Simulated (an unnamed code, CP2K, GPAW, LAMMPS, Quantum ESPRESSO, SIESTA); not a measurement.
**GPAW on liquid dimethyl sulfoxide spread through a cell built with a gap at 340 K (190 atoms): settings against a plane-wave reference**

How do the settings of GPAW change the result for liquid dimethyl sulfoxide spread through a cell built with a gap at 340 K (190 atoms)? A plane-wave run serves as the yardstick.

Method: the method is named at each step, in GPAW 26.7.0.

### 1. Set-up

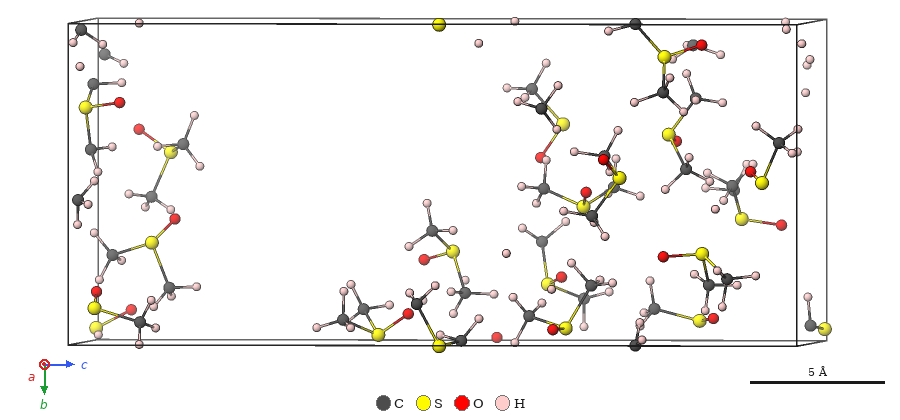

The cell as given, from the side, with the c axis across the page (carbon dark grey, sulfur yellow, oxygen red, hydrogen pink). Bonds to atoms that aren't drawn are left out. Some periodic images of atoms are drawn too.

The cell holds 190 atoms: 38 C, 19 S, 19 O and 114 H. Cell: a = 12.050 Å, b = 12.050 Å, c = 27.432 Å, α = 90.0°, β = 90.0°, γ = 90.0°. 19 dimethyl sulfoxide placed at random, at 1.1 g/cm³, as a film with 12 Å of vacuum; overlaps pushed apart, then 10 ps at 390 K with MMFF94 bonds, angles, torsions, charges and radii (Halgren, J. Comput. Chem. 17, 490 (1996)) in harmonic and 12-6 forms. Snapshot after 20 ps at 340 K and fixed volume. The structure's axis is c.

The yardstick, on the same geometry:

```
method                                           : Kohn-Sham DFT, PBE, PAW, plane waves (unnamed code); cutoff 420 eV, Γ point, fermi-dirac smearing of 0.05 eV; PAW set soft_2
r.m.s. force component                           : 0.8535 eV/Å
longest force                                    : 3.696 eV/Å
gap (highest filled to lowest empty level) : 3.613 eV
SCF cycles                                       : 10
time                                             : 76 s on 4 threads of Arm Neoverse V1, shared host
CPU time                                         : 4.8 min
```

### 2. PBE, LCAO dzp, h 0.18 Å

Method: Kohn-Sham DFT, PBE, PAW, atomic orbitals (dzp).

Contents of run.py:

```python
import numpy as np
from ase.io import read
from gpaw import GPAW, FermiDirac
from ase.parallel import parprint as print

atoms = read("structure.xyz")
atoms.calc = GPAW(
    mode="lcao",
    basis="dzp",
    h=0.18,
    xc="PBE",
    kpts={"size": (1, 1, 1), "gamma": True},
    occupations=FermiDirac(0.05),
    maxiter=200,
    symmetry={"point_group": False},
    txt="gpaw.txt",
)
energy = atoms.get_potential_energy(force_consistent=True)
forces = atoms.get_forces()
print(f"energy {energy:.6f} eV")
print("forces (eV/A)")
for i, (a, f) in enumerate(zip(atoms, forces)):
    print(f"{i:4d} {a.symbol:2s} {f[0]:10.5f} {f[1]:10.5f} {f[2]:10.5f}")
print(f"Fermi level {atoms.calc.get_fermi_level():.4f} eV")
for k in range(len(atoms.calc.get_ibz_k_points())):
    for s in range(atoms.calc.get_number_of_spins()):
        e = atoms.calc.get_eigenvalues(kpt=k, spin=s)
        n = np.searchsorted(e, atoms.calc.get_fermi_level())
        print(f"k {k} spin {s} levels about the Fermi level:", np.round(e[max(n - 6, 0):n], 4).tolist(), "|", np.round(e[n:n + 6], 4).tolist())
```

Contents of structure.xyz:

```xyz
190
Lattice="12.05035 0.00000 0.00000 0.00000 12.05035 0.00000 0.00000 0.00000 27.43201" Properties=species:S:1:pos:R:3 pbc="T T T"
C 7.34300 9.87466 19.25014
S 7.61004 11.47073 18.31800
C 6.78411 11.03077 16.86602
O 9.05174 11.49712 17.96742
H 7.75982 9.02125 18.55035
H 6.26642 9.68354 19.48194
H 8.01830 9.76030 20.11864
H 7.30191 10.31293 16.30696
H 6.62769 12.02950 16.30998
H 5.81152 10.55394 17.25199
C 5.53786 4.83327 0.24634
S 6.32318 3.24287 0.12482
C 4.75748 2.38958 0.26993
O 7.01150 3.04548 1.46816
H 6.19617 5.65740 0.57059
H 4.78953 4.74157 0.98179
H 4.98366 4.88859 26.79092
H 4.03410 2.68602 27.01340
H 4.43091 2.34415 1.30631
H 5.00861 1.42363 27.26714
C 6.42175 2.86774 23.10132
S 5.86912 4.23449 22.03339
C 6.92919 5.50749 22.78558
O 4.39380 4.50804 22.18344
H 7.49508 2.91161 23.20254
H 6.11338 1.94324 22.72879
H 6.04361 3.03211 24.07543
H 7.90491 5.05464 22.99049
H 6.43947 5.97649 23.63185
H 7.01909 6.26932 22.01035
C 3.59052 10.80338 21.28230
S 3.57787 11.25033 22.98501
C 3.13152 0.92956 22.69615
O 4.93896 11.13862 23.62856
H 4.35476 11.43819 20.81239
H 2.62336 10.96811 20.79950
H 3.87491 9.74922 21.14103
H 3.19732 1.27975 23.73637
H 2.05410 0.94680 22.36806
H 3.81357 1.44062 21.98237
C 7.70632 9.83730 23.71854
S 9.02318 8.65107 23.58714
C 10.19255 9.57461 24.63724
O 9.42012 8.75048 22.16150
H 8.06964 10.79350 23.61238
H 7.54954 9.84538 24.76864
H 6.90774 9.44615 23.09638
H 11.19947 9.24190 24.36182
H 9.98902 9.44844 25.69392
H 10.02300 10.61732 24.43726
C 3.45170 6.25112 19.73980
S 4.71627 6.95799 18.71604
C 4.05735 6.29775 17.16256
O 6.09398 6.39886 18.94455
H 3.64366 5.17876 19.83828
H 2.44417 6.50153 19.42378
[... 130 atom lines left out ...]
H 4.39814 10.66348 11.38264
H 8.57479 11.44434 10.30758
H 7.35674 11.46482 8.92226
H 7.43037 10.09988 9.94849
```

On the command line:

```sh
> OMP_NUM_THREADS=1 mpirun -np 4 gpaw python run.py > output.txt
```

What it wrote:

```text
energy -909.128792 eV
forces (eV/A)
   0 C     0.70283   -1.52122   -1.74690
   1 S    -1.23058   -0.16167    2.75305
   2 C    -3.53266    1.61852    0.17074
   3 O     2.97160    0.36719   -0.53436
   4 H    -0.90635    1.15518    0.67272
   5 H     0.19185    0.09009    0.02304
   6 H    -0.07478    0.60594    0.48665
   7 H     1.43452   -1.55576   -1.33754
   8 H    -0.07539   -1.30834    0.29908
   9 H     0.41265    0.70923   -0.77864
  10 C     1.29369    0.35530    0.82376
  11 S     0.63124    0.41015    0.10042
  12 C     1.47792   -1.48936    0.12960
  13 O     0.72937   -0.45456    0.45890
  14 H     0.35675    0.13133   -0.64339
  15 H    -1.37971   -0.22873    1.93152
  16 H    -0.85091    1.03331   -2.42520
  17 H    -2.04017    1.53012   -1.54181
  18 H    -0.18362    0.03082    0.71714
  19 H     0.17722   -1.27732    0.38276
  20 C     0.22376    1.97960   -0.05626
  21 S     2.04014   -0.81160   -1.67618
  22 C    -0.67741   -0.11528   -0.61525
  23 O    -1.31819    0.17037    0.71755
[...]
182 C     0.22454    0.33932   -0.38139
 183 O     1.20495   -1.79045    3.74240
 184 H     0.67051   -1.34759   -0.21563
 185 H    -1.17821    1.56588   -1.70262
 186 H     0.49875   -0.18367   -0.82537
 187 H     0.73135    0.16210   -0.12010
 188 H     0.02859    0.79480   -0.88673
 189 H     0.25433   -1.37577    0.28697
Fermi level -0.7216 eV
k 0 spin 0 levels about the Fermi level: [-2.2353, -2.2151, -2.2077, -2.1771, -2.1352, -1.969] | [2.0643, 2.1663, 2.2948, 2.3527, 2.3628, 2.4489]
```

gpaw.txt:

```text
Input parameters:
  mode=LCAO(),
  basis={'default': 'dzp'},
  h=0.18,
  kpts=MonkhorstPack(size=(1, 1, 1), gamma=True),
  maxiter=200,
  occupations=Occupations(name='fermi-dirac', width=0.05, fixmagmom=False),
  symmetry=Symmetry(point_group=False),
  xc=XC(name='PBE')
Unit cell  # Å
| periodic |         x |         y |         z |   lengths |    angles |
|----------|-----------|-----------|-----------|-----------|-----------|
|      yes | 12.050350 |  0.000000 |  0.000000 | 12.050350 | 90.000000 |
|      yes |  0.000000 | 12.050350 |  0.000000 | 12.050350 | 90.000000 |
|      yes |  0.000000 |  0.000000 | 27.432010 | 27.432010 | 90.000000 |
Number of symmetries: 1
Symmetry operations  # r_c * U_cc + t_c -> r_c
|   | kind |            matrix            |
|---|------|------------------------------|
| 0 |  E   |  1, 0, 0,  0, 1, 0,  0, 0, 1 |
BZ-sampling:
  Number of BZ points: 1
  Number of IBZ points: 1
  Monkhorst-Pack size: [1, 1, 1]
  Monkhorst-Pack shift: [0, 0, 0]
[... lines left out ...]
        l=0, rc=6.4219 Bohr: 1s-sz confined orbital
        l=0, rc=3.6094 Bohr: 1s-dz split-valence wave
        l=1, rc=6.4219 Bohr: p-type Gaussian polarization
      Number of RI-basis functions 0
Reference energy: -285544.718659  # eV
eigensolver:
density mixing:
  MSR1-Mixer
occupation numbers:
  Fermi-Dirac:
    width: 0.0500  # eV
FastPoissonSolver using
    Stencil: 6*3+1=19 point O(h^6) finite-difference Laplacian
xc functional:
  name: PBE with 2 nearest neighbor stencil
interpolation: tri-quintic # 5. degree polynomial
convergence criteria:
- Maximum [total energy] change in last 3 cyles: 0.0005 eV / valence electron
- Maximum integral of absolute [dens]ity change: 0.0001 electrons / valence electron
- Maximum integral of absolute [eigenst]ate change: 4e-08 eV^2 / valence electron
maximum number of iterations: 200
SCF iterations
|iter     |      energy | eigst |  dens |
|---------|-------------|-------|-------|
|iter:   1| -981.313153 |      c|       |
|iter:   2| -964.339744 |      c| -0.69 |
|iter:   3| -910.223861 |      c| -0.73 |
|iter:   4| -909.376497 |      c| -1.30 |
|iter:   5| -909.180499 |      c| -1.69 |
|iter:   6| -909.128808 |      c| -2.39 |
|iter:   7| -909.128762c|      c| -2.82 |
|iter:   8| -909.128845c|      c| -3.24 |
|iter:   9| -909.128792c|      c| -3.63 |
|iter:  10| -909.128792c|      c| -4.23c|
Converged in 10 steps
Energy contributions relative to reference atoms: (reference = -285544.718659)
Energy contributions:
  Kinetic:         829.963478
  Coulomb:        -848.293640
  Zero:              2.404423
  External:          0.000000
  Xc:             -893.203052
  Entropy:          -0.000000
  Spinorbit:         0.000000
  ----------------------------
  Free energy:    -909.128792
  Extrapolated:   -909.128792
dipole moment: (-16.539739, 50.337671, -332.011418)  # |e|*Ang
Fermi level: -0.722
Eigenvalues  # (at kpt = [0.000, 0.000, 0.000])
| band index |      eig [eV] | occ [0-2] |
|------------|---------------|-----------|
|          0 |       -23.632 |     2.000 |
|        ... |               |           |
|        239 |        -2.329 |     2.000 |
|        240 |        -2.290 |     2.000 |
[...]
|        254 |         2.480 |     0.000 |
|        ... |               |           |
|        300 |         4.036 |     0.000 |
Gap: 4.033 eV
Transition (v -> c):
  (s=0, k=0, n=246, [0.00, 0.00, 0.00]) -> (s=0, k=0, n=247, [0.00, 0.00, 0.00])
No difference between direct/indirect transitions
```

Hardware: 4 MPI ranks of Arm Neoverse V1, shared host.

Banners, paths, timers and routine set-up lines are dropped from the logs unmarked, and long logs keep their key lines alone; longer cuts are marked.

Compared with the plane-wave run:

```
r.m.s. force component                           : 1.065 eV/Å
r.m.s. difference of force components            : 453.3 meV/Å
longest difference of force vectors              : 1768 meV/Å
force difference over r.m.s. force               : 53.12 %
slope of forces against the reference's          : 1.138
correlation of force components                  : 0.9117
gap (highest filled to lowest empty level) : 4.033 eV
gap difference                                   : 0.4202 eV
```

This run lies far from the reference in forces at the same functional.

Length of the force difference by element (eV/Å):

| element | atoms | mean | most |
| --- | --- | --- | --- |
| C | 38 | 0.32 | 0.62 |
| H | 114 | 0.55 | 0.80 |
| O | 19 | 1.5 | 1.8 |
| S | 19 | 1.3 | 1.7 |

Levels nearest the highest filled one (eV from it): -0.27, -0.25, -0.24, -0.21, -0.17, 0.00, 4.03, 4.14, 4.26, 4.32, 4.33, 4.42.

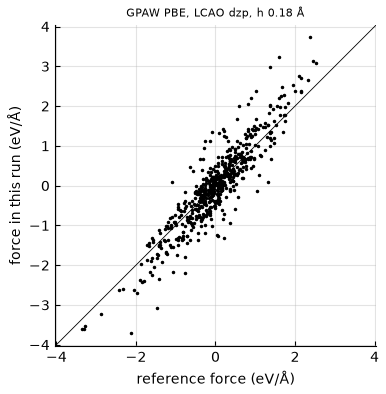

Force components against those of the reference; the line marks equality.

The surroundings of H187, picked at random, nearest first, numbered as they follow in the input and with coordinates relative to it.

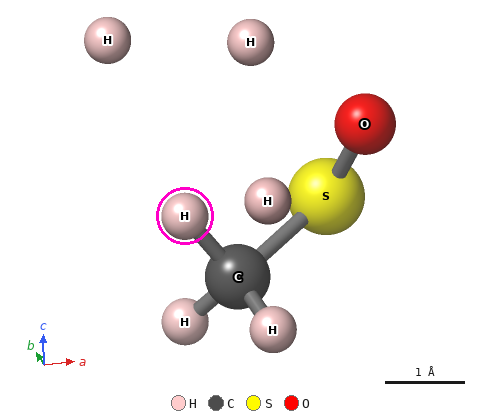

The atoms of the table, within 2.6 Å (arrows a, b, c point along x, y, z); some may hide others; the central atom is ringed.

| atom | x | y | z | distance (Å) | bonds | Fx | Fy | Fz (eV/Å) |
| --- | --- | --- | --- | --- | --- | --- | --- | --- |
| H187 | 0.00 | 0.00 | 0.00 | 0.00 | 1 | 0.50 | -0.18 | -0.83 |
| C181 | 0.69 | 0.15 | -0.91 | 1.15 | 4 | -1.43 | -0.01 | 2.39 |
| H186 | 0.08 | 0.65 | -1.60 | 1.73 | 1 | -1.18 | 1.57 | -1.70 |
| H185 | 0.95 | -0.79 | -1.36 | 1.84 | 1 | 0.67 | -1.35 | -0.22 |
| S182 | 2.04 | 1.09 | -0.23 | 2.32 | 3 | -1.12 | 1.68 | -2.36 |
| H138 | 0.67 | -2.21 | 0.80 | 2.44 | 1 | 0.23 | -0.04 | -0.38 |
| H135 | -0.87 | 0.33 | 2.32 | 2.50 | 1 | 0.69 | -0.22 | 0.42 |
| H136 | 0.83 | -0.52 | 2.40 | 2.59 | 1 | -0.47 | 0.42 | 0.47 |
| O184 | 2.43 | 0.29 | 0.93 | 2.61 | 1 | 1.20 | -1.79 | 3.74 |

Atoms are counted from 1 here, from 0 in the log.

Forces lie 53 % from the reference's.

### 3. RPBE, LCAO dzp, h 0.18 Å

Method: Kohn-Sham DFT, RPBE, PAW, atomic orbitals (dzp).

Changes to run.py since step 2:

```diff
@@ -10,3 +10,3 @@
     h=0.18,
-    xc="PBE",
+    xc="RPBE",
     kpts={"size": (1, 1, 1), "gamma": True},
```

structure.xyz is that of step 2.

What it wrote:

```text
energy -879.025293 eV
forces (eV/A)
   0 C     0.68807   -1.65149   -1.65409
   1 S    -1.31562    0.01603    2.88956
   2 C    -3.65120    1.57082    0.03725
   3 O     3.16417    0.41795   -0.56361
   4 H    -0.92380    1.16583    0.67688
   5 H     0.21240    0.09510    0.03607
   6 H    -0.11462    0.62416    0.46149
   7 H     1.42188   -1.56367   -1.36735
   8 H    -0.09065   -1.29512    0.27440
   9 H     0.41259    0.72802   -0.80782
  10 C     1.21250    0.51004    0.83504
  11 S     0.73907    0.37397   -0.06495
[...]
185 H    -1.19714    1.58909   -1.73777
 186 H     0.50625   -0.16451   -0.88573
 187 H     0.76942    0.16756   -0.13067
 188 H     0.03863    0.80871   -0.92625
 189 H     0.29520   -1.39703    0.26581
Fermi level -0.6217 eV
k 0 spin 0 levels about the Fermi level: [-2.1563, -2.1403, -2.1261, -2.0979, -2.0585, -1.8921] | [2.2028, 2.2972, 2.4348, 2.4817, 2.4958, 2.5782]
```

gpaw.txt:

```text
Input parameters:
  mode=LCAO(),
  basis={'default': 'dzp'},
  h=0.18,
  kpts=MonkhorstPack(size=(1, 1, 1), gamma=True),
  maxiter=200,
  occupations=Occupations(name='fermi-dirac', width=0.05, fixmagmom=False),
  symmetry=Symmetry(point_group=False),
  xc=XC(name='RPBE')
[... lines left out ...]
  Fermi-Dirac:
[... lines left out ...]
convergence criteria:
- Maximum [total energy] change in last 3 cyles: 0.0005 eV / valence electron
[... lines left out ...]
Converged in 10 steps
[... lines left out ...]
  Free energy:    -879.025293
[... lines left out ...]
dipole moment: (-16.568507, 50.366124, -332.270613)  # |e|*Ang
Fermi level: -0.622
Eigenvalues  # (at kpt = [0.000, 0.000, 0.000])
| band index |      eig [eV] | occ [0-2] |
|------------|---------------|-----------|
|          0 |       -23.600 |     2.000 |
|        ... |               |           |
|        239 |        -2.244 |     2.000 |
|        240 |        -2.203 |     2.000 |
[...]
|        254 |         2.613 |     0.000 |
|        ... |               |           |
|        300 |         4.180 |     0.000 |
Gap: 4.095 eV
Transition (v -> c):
  (s=0, k=0, n=246, [0.00, 0.00, 0.00]) -> (s=0, k=0, n=247, [0.00, 0.00, 0.00])
No difference between direct/indirect transitions
```

Hardware: 4 MPI ranks.

Against the reference:

```
r.m.s. force component                           : 1.087 eV/Å
r.m.s. difference of force components            : 483.7 meV/Å
longest difference of force vectors              : 1996 meV/Å
force difference over r.m.s. force               : 56.67 %
slope of forces against the reference's          : 1.15
correlation of force components                  : 0.9032
gap (highest filled to lowest empty level) : 4.095 eV
gap difference                                   : 0.4818 eV
```

Against the first run (53 %), the force difference from the reference is 57 %; the model has changed, so this is no error of the program alone.

[end of part 1 of 2]

[Also dropped from logs without a mark: logging warnings of Python, and SIESTA's first energy breakdown and zero terms.]

[Logs are printed without paths, hosts, clocks, repeated set-up lines and the standing remarks that a program may print on its own settings, such as how far it seeks lower states.]

[Hosts, paths, dates, database ids (printed as entryN), source tags and the programs' standing remarks are cut or masked in the printed files.]

[The MMFF94 radii named for the starting cell were scaled by 0.96; in molecules described by MMFF94, hydrogen bound to N, O or S took a small fixed 12-6 site in their place.]

[This study's Quantum ESPRESSO runs used version 7.5.]
